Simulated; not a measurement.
## Single-point calculation of MgSiNH$_{5}$

- system: MgSiNH$_{5}$
- method: RKS PBE-D4/def2-TZVPP

The geometry comes from this level: PBE0-D4/def2-TZVP.

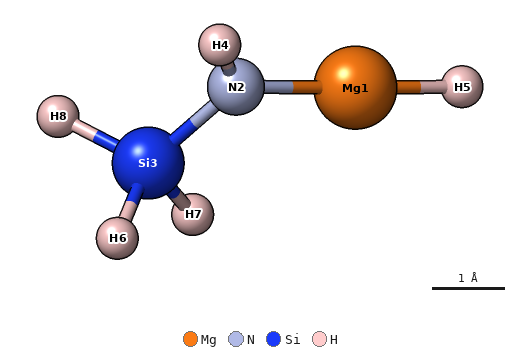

**Figure 1.** The structure (ball-and-stick view, seen at a tilt; atoms are numbered from 1 in the order of the input). Sticks mark near contacts. Bond lengths as drawn: H–Mg 1.69 Å, H–N 1.01 Å, H–Si 1.49 to 1.50 Å, Mg–N 1.91 Å and N–Si 1.70 Å.

Input
```yaml
crystal:
  periodic: [false, false, false]
  atoms:
    - {symbol: Mg, position_ang: [0.496601, 0.674082, -1.854941]}
    - {symbol: N, position_ang: [-0.631682, -0.006828, -0.472435]}
    - {symbol: Si, position_ang: [0.106332, -0.432351, 1.002804]}
    - {symbol: H, position_ang: [-1.630930, -0.139752, -0.533343]}
    - {symbol: H, position_ang: [1.468308, 1.280613, -3.101011]}
    - {symbol: H, position_ang: [-0.337310, 0.345926, 2.198636]}
    - {symbol: H, position_ang: [1.563584, -0.128559, 0.792914]}
    - {symbol: H, position_ang: [0.008304, -1.873314, 1.385679]}
basis:
  gaussian: {orbitals: def2-TZVPP}
hamiltonian: {xc: pbe, dispersion: d4}
```

Run on 2 threads of Arm Neoverse V1, 23 GiB of memory available, shared host.

Command:
```bash
dft run in.yaml --threads 2 --pin off --events-out ev --progress --plain --max-ram 4352MiB
```

Output
```
Functional definition: PBE
  name "PBE"
  cite "Perdew, Burke & Ernzerhof, Phys. Rev. Lett. 77, 3865 (1996) doi:10.1103/PhysRevLett.77.3865"
  parent pbe
  parameter kappa = 0.804
  parameter beta = 0.06672455060314922
  exchange = pbe_x(kappa = kappa, mu = beta*pi^2/3)
  correlation = pbe_c(beta = beta)
1026 factors; their error is unknown
mean field evaluation 1: about -14872.4195 eV, gradient 8.0e1 eV
mean field evaluation 2: about -14792.8159 eV, gradient 1.5e2 eV
mean field evaluation 4: about -14884.7760 eV, gradient 1.2e1 eV
mean field evaluation 8: about -14885.4325 eV, gradient 1.9e-1 eV
mean field evaluation 16: about -14885.4095 eV, gradient 1.3e-4 eV
mean field -14885.40954118 eV, -547.0287109453 hartree, gradient 2.7e-5 eV, S^2 0.000000; 0 other end points of the search recorded, 0 dependent functions left out
reference -14885.40959259 eV, -547.0287128347 hartree; 19, 19 occupied and 156, 156 virtual orbitals, 1026 factors
Total energy: -14885.55435259 eV, -547.0340326664 hartree
```

Summary

| quantity | value |
| --- | --- |
| outcome | converged |
| total energy | −14885.5544 eV |
| mean-field energy | −14885.4096 eV |
| dispersion energy | −0.1448 eV |
| SCF solution under orbital rotations | stable |
| wall time | 1.9 s (CPU time 3.7 s) |
| peak memory | 0.19 GiB |
